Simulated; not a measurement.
**Charge state 0 of O_i (4-fold void) in Ga2O3 (R-3c)**

Wanted: the geometry of O_i (4-fold void) at charge 0 in Ga2O3 (R-3c), and the states that it brings. We take a cell of 80 host atoms with 1 O put in.

Main program and level: unnamed code; plane-wave PAW DFT, PBEsol; relaxation and single points of a defect supercell.

## (1) Starting point

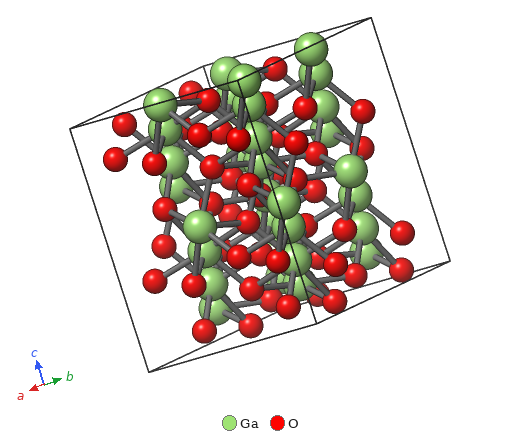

The starting structure, seen slightly off an axis (gallium green, oxygen red).

The cell holds 81 atoms: 32 Ga and 49 O. Its edges and angles: a = 10.665 Å, b = 10.665 Å, c = 10.665 Å, α = 55.9°, β = 55.9°, γ = 55.9°. It derives from Ga2O3 (space group R-3c). Nearest the centre at fractional (0.043, 0.489, 0.447): O81 at 0.00 Å, Ga41 at 1.82 Å, O26 at 1.82 Å, O69 at 1.82 Å, O8 at 1.82 Å, Ga33 at 2.18 Å, O75 at 2.42 Å, O17 at 2.42 Å.

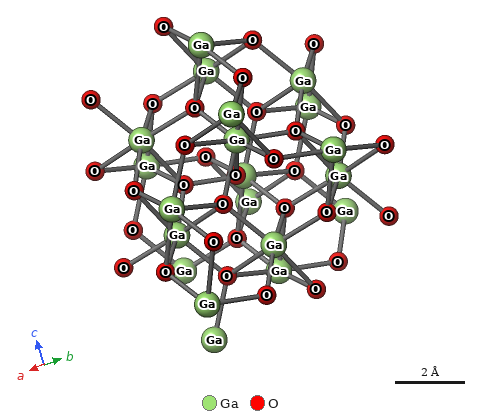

The atoms within 5 Å of the centre.

The host's dielectric constants go in as inputs: (4.48, 4.48, 4.34) for the electrons alone, (13.08, 13.08, 18.82) with the ions, from a response run on this crystal (DFPT, PBEsol) at that run's own cell.

The cell's shortest repeat is 10.0 Å.

The total moment is held at 2 μB.

## (2) Relaxing the atoms, PBEsol

Each atom starts 0.05 Å or so off its site in a random direction. Forces are taken at one point at (¼, ¼, ¼). The moment is locked at 2 μB to get this spin state; other moments, where tried, are runs of their own.

The input, q0_M2.relax/input.yaml:

```yaml
crystal:
  lattice:
    - [5.00103267, 2.88734759, 8.96582704]
    - [-5.00103267, 2.88734759, 8.96582704]
    - [0.0, -5.77469509, 8.96582708]
  atoms:
    - { symbol: Ga, position: [0.42786234, 0.42786234, 0.42786234] }
    - { symbol: Ga, position: [0.32213766, 0.32213766, 0.32213766] }
    - { symbol: Ga, position: [0.07213766, 0.07213766, 0.07213766] }
    - { symbol: Ga, position: [0.17786234, 0.17786234, 0.17786234] }
    - { symbol: O, position: [0.375, 0.2236078, 0.0263922] }
    - { symbol: O, position: [0.2236078, 0.0263922, 0.375] }
    - { symbol: O, position: [0.0263922, 0.375, 0.2236078] }
    - { symbol: O, position: [0.125, 0.2763922, 0.4736078] }
    - { symbol: O, position: [0.4736078, 0.125, 0.2763922] }
    - { symbol: O, position: [0.2763922, 0.4736078, 0.125] }
    - { symbol: Ga, position: [0.42786234, 0.42786234, 0.92786234] }
    - { symbol: Ga, position: [0.32213766, 0.32213766, 0.82213766] }
    - { symbol: Ga, position: [0.07213766, 0.07213766, 0.57213766] }
    - { symbol: Ga, position: [0.17786234, 0.17786234, 0.67786234] }
    - { symbol: O, position: [0.375, 0.2236078, 0.5263922] }
    - { symbol: O, position: [0.2236078, 0.0263922, 0.875] }
    - { symbol: O, position: [0.0263922, 0.375, 0.7236078] }
    - { symbol: O, position: [0.125, 0.2763922, 0.9736078] }
    - { symbol: O, position: [0.4736078, 0.125, 0.7763922] }
    - { symbol: O, position: [0.2763922, 0.4736078, 0.625] }
    - { symbol: Ga, position: [0.42786234, 0.92786234, 0.42786234] }
    - { symbol: Ga, position: [0.32213766, 0.82213766, 0.32213766] }
    - { symbol: Ga, position: [0.07213766, 0.57213766, 0.07213766] }
    - { symbol: Ga, position: [0.17786234, 0.67786234, 0.17786234] }
    - { symbol: O, position: [0.375, 0.7236078, 0.0263922] }
    - { symbol: O, position: [0.2236078, 0.5263922, 0.375] }
    - { symbol: O, position: [0.0263922, 0.875, 0.2236078] }
    - { symbol: O, position: [0.125, 0.7763922, 0.4736078] }
    - { symbol: O, position: [0.4736078, 0.625, 0.2763922] }
    - { symbol: O, position: [0.2763922, 0.9736078, 0.125] }
    - { symbol: Ga, position: [0.42786234, 0.92786234, 0.92786234] }
    - { symbol: Ga, position: [0.32213766, 0.82213766, 0.82213766] }
    - { symbol: Ga, position: [0.07213766, 0.57213766, 0.57213766] }
    - { symbol: Ga, position: [0.17786234, 0.67786234, 0.67786234] }
    - { symbol: O, position: [0.375, 0.7236078, 0.5263922] }
    - { symbol: O, position: [0.2236078, 0.5263922, 0.875] }
    - { symbol: O, position: [0.0263922, 0.875, 0.7236078] }
    - { symbol: O, position: [0.125, 0.7763922, 0.9736078] }
    - { symbol: O, position: [0.4736078, 0.625, 0.7763922] }
    - { symbol: O, position: [0.2763922, 0.9736078, 0.625] }
    - { symbol: Ga, position: [0.92786234, 0.42786234, 0.42786234] }
    - { symbol: Ga, position: [0.82213766, 0.32213766, 0.32213766] }
    - { symbol: Ga, position: [0.57213766, 0.07213766, 0.07213766] }
    - { symbol: Ga, position: [0.67786234, 0.17786234, 0.17786234] }
    - { symbol: O, position: [0.875, 0.2236078, 0.0263922] }
    - { symbol: O, position: [0.7236078, 0.0263922, 0.375] }
    - { symbol: O, position: [0.5263922, 0.375, 0.2236078] }
    - { symbol: O, position: [0.625, 0.2763922, 0.4736078] }
    - { symbol: O, position: [0.9736078, 0.125, 0.2763922] }
    - { symbol: O, position: [0.7763922, 0.4736078, 0.125] }
    - { symbol: Ga, position: [0.92786234, 0.42786234, 0.92786234] }
    - { symbol: Ga, position: [0.82213766, 0.32213766, 0.82213766] }
    - { symbol: Ga, position: [0.57213766, 0.07213766, 0.57213766] }
    - { symbol: Ga, position: [0.67786234, 0.17786234, 0.67786234] }
    - { symbol: O, position: [0.875, 0.2236078, 0.5263922] }
    - { symbol: O, position: [0.7236078, 0.0263922, 0.875] }
    - { symbol: O, position: [0.5263922, 0.375, 0.7236078] }
    - { symbol: O, position: [0.625, 0.2763922, 0.9736078] }
    - { symbol: O, position: [0.9736078, 0.125, 0.7763922] }
    - { symbol: O, position: [0.7763922, 0.4736078, 0.625] }
    - { symbol: Ga, position: [0.92786234, 0.92786234, 0.42786234] }
    - { symbol: Ga, position: [0.82213766, 0.82213766, 0.32213766] }
    - { symbol: Ga, position: [0.57213766, 0.57213766, 0.07213766] }
    - { symbol: Ga, position: [0.67786234, 0.67786234, 0.17786234] }
    - { symbol: O, position: [0.875, 0.7236078, 0.0263922] }
    - { symbol: O, position: [0.7236078, 0.5263922, 0.375] }
    - { symbol: O, position: [0.5263922, 0.875, 0.2236078] }
    - { symbol: O, position: [0.625, 0.7763922, 0.4736078] }
    - { symbol: O, position: [0.9736078, 0.625, 0.2763922] }
    - { symbol: O, position: [0.7763922, 0.9736078, 0.125] }
    - { symbol: Ga, position: [0.92786234, 0.92786234, 0.92786234] }
    - { symbol: Ga, position: [0.82213766, 0.82213766, 0.82213766] }
    - { symbol: Ga, position: [0.57213766, 0.57213766, 0.57213766] }
    - { symbol: Ga, position: [0.67786234, 0.67786234, 0.67786234] }
    - { symbol: O, position: [0.875, 0.7236078, 0.5263922] }
    - { symbol: O, position: [0.7236078, 0.5263922, 0.875] }
    - { symbol: O, position: [0.5263922, 0.875, 0.7236078] }
    - { symbol: O, position: [0.625, 0.7763922, 0.9736078] }
    - { symbol: O, position: [0.9736078, 0.625, 0.7763922] }
    - { symbol: O, position: [0.7763922, 0.9736078, 0.625] }
    - { symbol: O, position: [0.043095, 0.488884, 0.447135] }
  host:
    repeats: [2, 2, 2]
    atoms:
      - { symbol: Ga, position: [0.85572467, 0.85572467, 0.85572467] }
      - { symbol: Ga, position: [0.64427533, 0.64427533, 0.64427533] }
      # ... 8 more atoms of the perfect host
basis:
  ecutwfc: 420
  xc_grid: 2
hamiltonian:
  xc: pbesol
  pseudopotentials: { kind: paw, paw: { folder: soft_1 }, xc_functional: pbe }
kpoints:
  mp_grid: { grid: [1, 1, 1], shift: [0.25, 0.25, 0.25] }
magnetization:
  spin_polarized: true
  initial_magnetization: 2
  spin_locking: { lock_magnetization: hard }
scf:
  occupations: { method: fixed }
  max_iter: 60
output:
  forces: true
  charged_corrections:
    epsilon: [4.48, 4.48, 4.34]
    static_epsilon: [13.08, 13.08, 18.82]
    defect_position: [0.043095, 0.488884, 0.447135]
relax:
  f_tol: 0.02
  max_steps: 80
  random_displacement: { amplitude: 0.05, seed: 3184 }
checkpoint:
  write: "../q0_M2.relax.run"
  compress: false
  write_wavefunctions: true
  write_every: 100000
```

On the command line:

```sh
$ dft run input.yaml --threads 4 --pin off --max-ram 15073MiB --backend cpu --events-out ev --progress --plain --runs-dir out
```

Numbers of over 12 decimals in the logs are rounded to 6 here.

Output:

```text
[... repeated set-up lines and file paths are left out, and long positions are rounded to six places ...]
Engine: dft, aarch64-unknown-linux-gnu
Pseudopotentials: kind: paw
Pseudopotential: Ga, paw, valence charge 13, recommended cutoff 420 eV (normal), soft_1/Ga.paw
Pseudopotential: O, paw, valence charge 6, recommended cutoff 420 eV (normal), soft_1/O.paw
Functional definition: PBEsol
  exchange = pbesol_x
  correlation = pbesol_c
Crystal: 81 atoms, lattice volume = 776.784 Å³
Basis set: ecut = 420 eV, 15215 PW (Γ), exchange–correlation on 144×144×144 points (8 copies of the dense FFT grid, shifted against one another)
Bands: 437, of which v1, the nominal top of the filled ones, is band 355 counted from 1 (354 counted from 0)
Symmetry: 1 space group operations
k-points: 1
Non-local potential: Ga, projectors of the file, l = 0: 2, l = 1: 2, l = 2: 3, l = 3: 1
Non-local potential: O, projectors of the file, l = 0: 2, l = 1: 2, l = 2: 1
PAW form: soft (Blöchl's): semilocal exchange-correlation on the pseudo side does not see the compensation charge
PAW frozen core: Ga, regenerated for the run's functional, and the local potential with it (the file was generated under x = pbe(κ = 0.804, μ = 0.219515), c = pbe(β = 0.066725))
PAW frozen core: O, regenerated for the run's functional, and the local potential with it (the file was generated under x = pbe(κ = 0.804, μ = 0.219515), c = pbe(β = 0.066725))
PAW one-centre angular grid: Ga, 590 points (default); XC on 64 Gauss nodes
PAW one-centre angular grid: O, 110 points (default); XC on 64 Gauss nodes
Initial density: superposition of atomic densities (chi_scale 0.1, normalization cell, long waves kept (reshape's long-wave potential 0.29 eV rms))
Starting moments: Σ|m| = 2 μB on 81 of 81 sites
Initial wavefunctions: pseudopotential atomic-orbital guess
Functional: x = pbesol(κ = 0.804, μ = 0.123457), c = pbesol(β = 0.046)
SCF iter   1: F=—  HF=-147302.379804 eV  |F-HF|=—  |Δ(HF+E_count)|=         —  Δρ=6.92e-2 (↑5.88e-2 ↓6.92e-2)  dr2=7.72e1  dr2_m=1.23e0  M=2.000 μB ∫|m|=2.030 μB  β_m=0.30  ethr=3.10e-3  ⟨swp⟩=4.0  Hψ=2354  notcnv=0  defer=152
preconditioner: auto → Resta (q_TF=auto, 2.688 Å⁻¹)  ε∞=4.5  [insulator: Δε(μ)=0.201 eV  Ē_g=18.949 eV  n_scr=276 (ndim 8)  ℏωp=35.5 eV  f_vac=0.000  ε∞_Penn≈4.5]
spin=Collinear: Resta preconditioning applied to the charge; magnetization (m = ρ↑ − ρ↓) channel mixes plain (no charge-response kernel on spin).
SCF iter   2: F=—  HF=-147291.727492 eV  |F-HF|=—  |Δ(HF+E_count)|=    1.07e1  Δρ=4.48e-2 (↑4.48e-2 ↓4.36e-2)  dr2=2.46e1  dr2_m=1.11e0  M=2.000 μB ∫|m|=2.090 μB  β_m=0.44  ethr=3.10e-3  ⟨swp⟩=3.0  Hψ=1667  notcnv=0  defer=160
SCF iter   3: F=—  HF=-147286.129485 eV  |F-HF|=—  |Δ(HF+E_count)|=    5.60e0  Δρ=2.53e-2 (↑2.29e-2 ↓2.53e-2)  dr2=7.34e0  dr2_m=5.08e-1  M=2.000 μB ∫|m|=2.089 μB  β_m=0.65  ethr=3.10e-3  ⟨swp⟩=2.5  Hψ=1666  notcnv=0  defer=160
SCF iter   4: F=—  HF=-147283.457368 eV  |F-HF|=—  |Δ(HF+E_count)|=    2.67e0  Δρ=5.87e-3 (↑5.19e-3 ↓5.87e-3)  dr2=1.00e0  dr2_m=8.81e-3  M=2.000 μB ∫|m|=2.112 μB  β_m=0.60  ethr=1.03e-3  ⟨swp⟩=2.0  Hψ=1617  notcnv=0  defer=160
SCF iter   5: F=—  HF=-147283.299199 eV  |F-HF|=—  |Δ(HF+E_count)|=   1.58e-1  Δρ=3.25e-3 (↑2.63e-3 ↓3.25e-3)  dr2=2.92e-1  dr2_m=5.20e-3  M=2.000 μB ∫|m|=2.113 μB  β_m=0.74  ethr=1.41e-4  ⟨swp⟩=3.0  Hψ=1436  notcnv=0  defer=160
SCF iter   6: F=—  HF=-147283.322210 eV  |F-HF|=—  |Δ(HF+E_count)|=   2.30e-2  Δρ=1.26e-3 (↑1.26e-3 ↓1.26e-3)  dr2=4.59e-2  dr2_m=8.99e-4  M=2.000 μB ∫|m|=2.109 μB  β_m=0.83  ethr=4.12e-5  ⟨swp⟩=2.5  Hψ=1665  notcnv=0  defer=160
SCF iter   7: F=—  HF=-147283.325253 eV  |F-HF|=—  |Δ(HF+E_count)|=   3.04e-3  Δρ=6.38e-4 (↑4.41e-4 ↓6.38e-4)  dr2=6.05e-3  dr2_m=3.88e-4  M=2.000 μB ∫|m|=2.109 μB  β_m=0.76  ethr=6.47e-6  ⟨swp⟩=3.0  Hψ=1436  notcnv=0  defer=160
SCF iter   8: F=—  HF=-147283.323571 eV  |F-HF|=—  |Δ(HF+E_count)|=   1.68e-3  Δρ=2.25e-4 (↑2.14e-4 ↓2.25e-4)  dr2=1.23e-3  dr2_m=1.85e-5  M=2.000 μB ∫|m|=2.110 μB  β_m=0.71  ethr=8.52e-7  ⟨swp⟩=2.0  Hψ=1626  notcnv=0  defer=160
SCF iter   9: F=—  HF=-147283.323530 eV  |F-HF|=—  |Δ(HF+E_count)|=   4.06e-5  Δρ=1.12e-4 (↑5.30e-5 ↓1.12e-4)  dr2=1.66e-4  dr2_m=1.71e-5  M=2.000 μB ∫|m|=2.110 μB  β_m=0.74  ethr=1.73e-7  ⟨swp⟩=2.0  Hψ=1430  notcnv=0  defer=160
SCF iter  10: F=—  HF=-147283.323573 eV  |F-HF|=—  |Δ(HF+E_count)|=   4.29e-5  Δρ=4.54e-5 (↑3.84e-5 ↓4.54e-5)  dr2=4.39e-5  dr2_m=7.25e-7  M=2.000 μB ∫|m|=2.110 μB  β_m=0.64  ethr=2.33e-8  ⟨swp⟩=2.0  Hψ=1429  notcnv=0  defer=160
SCF iter  11: F=-147283.323570 eV  HF=-147283.323568 eV  |F-HF|=1.27e-6  |Δ(HF+E_count)|=   4.51e-6  Δρ=1.15e-5 (↑1.15e-5 ↓1.12e-5)  dr2=3.97e-6  dr2_m=1.16e-7  M=2.000 μB ∫|m|=2.110 μB  ethr=1.41e-9  ⟨swp⟩=2.0  Hψ=2475  notcnv=0
SCF 1 converged in 11 iterations: F = -147283.323570 eV  dr2 = 3.97e-6
  greatest PAW one-centre occupation: 0.998 electrons in one spin orbital (limit 2), on the Ga atom at site 40 (counted from 0), in its partial waves of l = 2
relax step   1: F+E_penalty+E_count = -147283.32356965 eV  Δ(F+E_penalty+E_count) = +0.000e0 eV  max|allowed force component| = 5.113e0 eV/Å  Δτ_max = 0.0000 Å  (11 SCF iters, dr2 threshold 1.00e-5 eV, accepted)
[... the SCF cycles and remarks between the steps are left out from here to the last step ...]
relax step   2: F+E_penalty+E_count = -147286.11596398 eV  Δ(F+E_penalty+E_count) = -2.792e0 eV  max|allowed force component| = 2.125e0 eV/Å  Δτ_max = 0.1665 Å  (7 SCF iters, dr2 threshold 1.00e-4 eV, accepted)
relax step   3: F+E_penalty+E_count = -147287.15052788 eV  Δ(F+E_penalty+E_count) = -1.035e0 eV  max|allowed force component| = 4.232e-1 eV/Å  Δτ_max = 0.2000 Å  (7 SCF iters, dr2 threshold 1.00e-4 eV, accepted)
relax step   4: F+E_penalty+E_count = -147287.20265485 eV  Δ(F+E_penalty+E_count) = -5.213e-2 eV  max|allowed force component| = 5.875e-1 eV/Å  Δτ_max = 0.2000 Å  (8 SCF iters, dr2 threshold 1.12e-5 eV, accepted)
relax step   5: F+E_penalty+E_count = -147287.35414883 eV  Δ(F+E_penalty+E_count) = -1.515e-1 eV  max|allowed force component| = 4.909e-1 eV/Å  Δτ_max = 0.2000 Å  (8 SCF iters, dr2 threshold 2.16e-5 eV, accepted)
relax step   6: F+E_penalty+E_count = -147287.49792131 eV  Δ(F+E_penalty+E_count) = -1.438e-1 eV  max|allowed force component| = 1.464e-1 eV/Å  Δτ_max = 0.2000 Å  (6 SCF iters, dr2 threshold 1.00e-4 eV, accepted)
relax step   7: F+E_penalty+E_count = -147287.51567048 eV  Δ(F+E_penalty+E_count) = -1.775e-2 eV  max|allowed force component| = 6.063e-2 eV/Å  Δτ_max = 0.1134 Å  (8 SCF iters, dr2 threshold 1.91e-6 eV, accepted)
SCF iter   1: F=—  HF=-147287.518277 eV  |F-HF|=—  |Δ(HF+E_count)|=         —  Δρ=5.88e-4 (↑4.51e-4 ↓5.88e-4)  dr2=2.42e-3  dr2_m=4.81e-4  M=2.000 μB ∫|m|=2.172 μB  β_m=0.30  ethr=3.51e-6  ⟨swp⟩=4.0  Hψ=1959  notcnv=0  defer=160
SCF iter   2: F=—  HF=-147287.517994 eV  |F-HF|=—  |Δ(HF+E_count)|=   2.83e-4  Δρ=3.96e-4 (↑3.20e-4 ↓3.96e-4)  dr2=1.03e-3  dr2_m=2.41e-4  M=2.000 μB ∫|m|=2.172 μB  β_m=0.59  ethr=3.40e-7  ⟨swp⟩=1.5  Hψ=952  notcnv=0  defer=156
SCF iter   3: F=—  HF=-147287.517897 eV  |F-HF|=—  |Δ(HF+E_count)|=   9.75e-5  Δρ=1.28e-4 (↑5.32e-5 ↓1.28e-4)  dr2=1.63e-4  dr2_m=2.53e-5  M=2.000 μB ∫|m|=2.172 μB  β_m=0.54  ethr=1.45e-7  ⟨swp⟩=2.0  Hψ=1429  notcnv=0  defer=155
SCF iter   4: F=—  HF=-147287.517895 eV  |F-HF|=—  |Δ(HF+E_count)|=   1.51e-6  Δρ=2.71e-5 (↑2.33e-5 ↓2.71e-5)  dr2=9.23e-6  dr2_m=1.93e-6  M=2.000 μB ∫|m|=2.172 μB  β_m=0.77  ethr=2.29e-8  ⟨swp⟩=2.0  Hψ=1386  notcnv=0  defer=155
SCF iter   5: F=—  HF=-147287.517041 eV  |F-HF|=—  |Δ(HF+E_count)|=   8.54e-4  Δρ=1.52e-5 (↑1.15e-5 ↓1.52e-5)  dr2=4.29e-6  dr2_m=1.22e-7  M=2.000 μB ∫|m|=2.172 μB  β_m=0.64  ethr=1.30e-9  ⟨swp⟩=2.0  Hψ=1429  notcnv=0  defer=155
SCF iter   6: F=—  HF=-147287.517040 eV  |F-HF|=—  |Δ(HF+E_count)|=   9.30e-7  Δρ=3.02e-6 (↑2.34e-6 ↓3.02e-6)  dr2=1.94e-7  dr2_m=6.97e-9  M=2.000 μB ∫|m|=2.172 μB  β_m=0.74  ethr=6.05e-10  ⟨swp⟩=2.0  Hψ=1398  notcnv=0  defer=155
SCF iter   7: F=-147287.517040 eV  HF=-147287.517040 eV  |F-HF|=3.93e-8  |Δ(HF+E_count)|=   6.15e-8  Δρ=2.04e-6 (↑1.39e-6 ↓2.04e-6)  dr2=7.66e-8  dr2_m=2.94e-9  M=2.000 μB ∫|m|=2.172 μB  ethr=1.41e-11  ⟨swp⟩=3.5  Hψ=2302  notcnv=0
SCF 8 converged in 7 iterations: F = -147287.517040 eV  dr2 = 7.66e-8
relax step   8: F+E_penalty+E_count = -147287.51704042 eV  Δ(F+E_penalty+E_count) = -1.370e-3 eV  max|allowed force component| = 1.479e-2 eV/Å  Δτ_max = 0.0061 Å  (7 SCF iters, accepted)
NSCF: frozen V_eff on 1 k-points
the band table was solved once a step of the walk had ended and its energy, with any forces and stress, was formed, with the checks that follow a solve (3312 applications of the Hamiltonian). They found nothing against the state; [...]
SCF converged after 7 iterations
Stability checked in part: among states of this total moment the steps that led to this state did not find it unstable. No probe was made; neither looks for a lower state of another moment (fixed_total_moment; see scf.lower_state_search)
Magnetization: 2.0000 μB (356.0000 up, 354.0000 down)
Absolute magnetization: 2.1719 μB (∫|ρ↑−ρ↓|, with the PAW one-centre terms)
Spin contamination: 0.0068 ħ² per cell (⟨S²⟩ above its minimum at these occupations)
Per-site moments (μB) at R_I (Å): [(0.00123208, 0.789450), (-0.000485269, 0.795497), (-2.3445094505878593e-5, 0.794750), [... 78 left out ...]
Free energy (F): -147287.517040 eV
Harris-Foulkes:  -147287.517040 eV  (|F-HF|=3.93e-8)
Internal energy: -147287.517040 eV  (E = F + TS)
E sigma→0 (E₀):  -147287.517040 eV
Fermi energy:    9.871097 (↑ 9.463441, ↓ 9.871097) eV
--- Per-component energies (eV) ---
  E_band       = 20.433938
  E_kinetic    = 11878.448222
  E_local      = -51156.181823  (includes V_loc(G=0)·N_el)
  E_nonlocal   = -152.684987
  E_hartree    = 30692.019301
  E_xc         = -5439.052200
  E_vxc        = -6206.612622  (∫ρ·V_xc dr)
  E_paw        = -70492.786571  (= ΣΔE_a)
  E_vpaw       = -15726.602407  (= ΣTr[D̂ρ^β])
  E_aug_tail   = 0.031987  (compensation charges beyond the density's cutoff)
  E_ewald      = -62646.655408
  E_core_change = 29.344439  (= ΣΔE_core)
  E_smearing   = -0.000000  (= −TS)
  E_closure    = 0.000000  (closes the sum)
  Σ components = -147287.517040   (vs F -147287.517040, Δ=0.00e0)
--- Forces (eV/Å), atoms counted from 1 ---
  atom   1  Ga    -0.00608981     0.00259657    -0.00467187
  atom   2  Ga    -0.00097865     0.00923812     0.00721198
  [... 5 atoms left out ...]
  atom   8  O     -0.00414985    -0.00258451    -0.00314875
  [... 8 atoms left out ...]
  atom  17  O     -0.00818560    -0.00480688     0.00125782
  [... 8 atoms left out ...]
  atom  26  O      0.00029605     0.00130282     0.00567456
  [... 6 atoms left out ...]
  atom  33  Ga     0.01479482    -0.00357205    -0.00272769
  [... 7 atoms left out ...]
  atom  41  Ga    -0.00564127     0.00160151     0.00657530
  [... 18 atoms left out ...]
  atom  60  O     -0.00566381    -0.00327072    -0.00236040
  [... 8 atoms left out ...]
  atom  69  O      0.00419615     0.00032053    -0.00115024
  [... 5 atoms left out ...]
  atom  75  O      0.00506549     0.00082410     0.00149978
  [... 5 atoms left out ...]
  atom  81  O      0.00228284    -0.00148536    -0.00324503
  max |Σ_I F_I| component: 1.60e-4 eV/Å
--- Band table (eV) ---
  k-point 0 ↑: bands = ["-10.0987", "-9.5883", "-9.2447", "-8.9940", [... 429 left out ...] "20.8084", "20.8282", "20.9959", "21.1239"]
  k-point 0 ↓: bands = ["-9.8524", "-9.3756", "-9.0435", "-8.9764", [... 429 left out ...] "20.8219", "20.8385", "21.0087", "21.1311"]
--- Relaxed structure (8 steps of the walk, 8 accepted, 0 SCFs on fresh bases) ---
  F+E_penalty+E_count = -147287.51704042 eV   max|allowed force component| = 1.479e-2 eV/Å
  atoms:
    - { symbol: Ga, position: [0.431722, 0.428006, 0.425656] }
    - { symbol: Ga, position: [0.326907, 0.322409, 0.318485] }
    [... 5 atoms left out ...]
    - { symbol: O, position: [0.137882, 0.261350, 0.467130] }
    [... 8 atoms left out ...]
    - { symbol: O, position: [0.032339, 0.361544, 0.738445] }
    [... 8 atoms left out ...]
    - { symbol: O, position: [0.240046, 0.531708, 0.360435] }
    [... 6 atoms left out ...]
    - { symbol: Ga, position: [0.073508, 0.573664, 0.572144] }
    [... 7 atoms left out ...]
    - { symbol: Ga, position: [0.928395, 0.427653, 0.426561] }
    [... 18 atoms left out ...]
    - { symbol: O, position: [0.762193, 0.468378, 0.636049] }
    [... 8 atoms left out ...]
    - { symbol: O, position: [0.968673, 0.637411, 0.260428] }
    [... 5 atoms left out ...]
    - { symbol: O, position: [0.861836, 0.740104, 0.530635] }
    [... 5 atoms left out ...]
    - { symbol: O, position: [0.001582, 0.501228, 0.499900] }
```

The job ended after 5.1 min (4 threads of Arm Neoverse V2, shared host; peak memory 4 GiB; 20 min of CPU time).

(Continued in part 2 of 2.)

[Logs are printed without paths, hosts, clocks, repeated set-up lines and the standing remarks that a program may print on its own settings, such as how far it seeks lower states.]

[Hosts, paths, dates, database ids (printed as entryN), source tags and the programs' standing remarks are cut or masked in the printed files.]

[A defect's name tells the site on which it was built; relaxed atoms can leave that site.]

[For some hosts the program warned that the k-mesh of the response run may be too coarse for force constants and the static dielectric constant; such warnings are not shown here.]
